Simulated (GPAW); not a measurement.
# What local fields do to MgTe

MgTe, cubic, space group F4̄3m (No. 216), a = 6.464 Å. The response was computed with LDA in GPAW, in the random-phase approximation with local fields, on a mesh of 16 × 16 × 16 k-points, with Lorentzian lines of 0.20 eV full width, widened afterwards by a Gaussian of 0.25 eV to dampen the ripples of the k-mesh.

The dashed curve comes from the same bands and matrix elements, but takes the inner field as uniform.

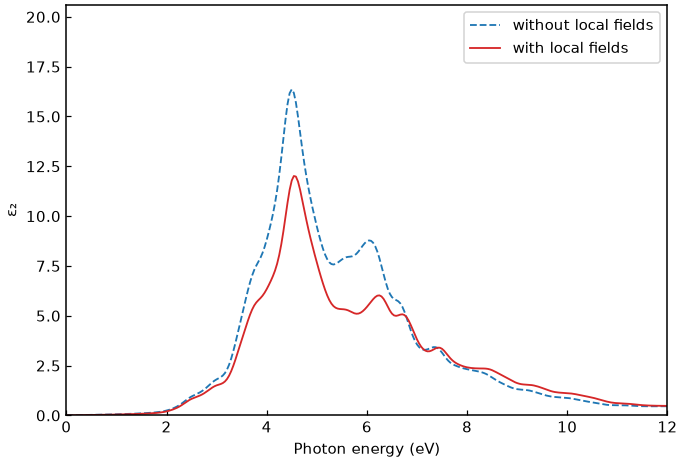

Local fields take the electrons' dielectric constant ε∞ from 6.20 to 5.17, a change of −16.6 %. Over the range shown they shrink the area under ε₂ by 18 %. The tallest peak of ε₂ stays near 4.5 eV while its height goes from 16.4 to 12.0.

Small bumps, above all near the onset, can be left over from the k-mesh. Excitons are missing, so measured absorption is stronger near its onset. LDA as a rule gives too small a gap, while the missing spin–orbit coupling, sizeable for Te, as a rule widens it. MgTe normally takes another structure (P6₃mc).

Wall times in the study that this comes from, which may hold more runs than are used here (GPAW, LDA, MgTe, 2 atoms, cutoff 450 eV), all on 1 thread of Arm Neoverse V2, shared host:

| run | k-mesh | local-field cutoff | wall time |
| --- | --- | --- | --- |
| SCF | 6×6×6 | – | 4.6 s |
| states at fixed density | 16×16×16 | – | 3.6 min |
| dielectric function | 16×16×16 | 50 eV | 22 s |

Each time is that of one step. Some steps read the files of earlier runs, which need not all be listed here.
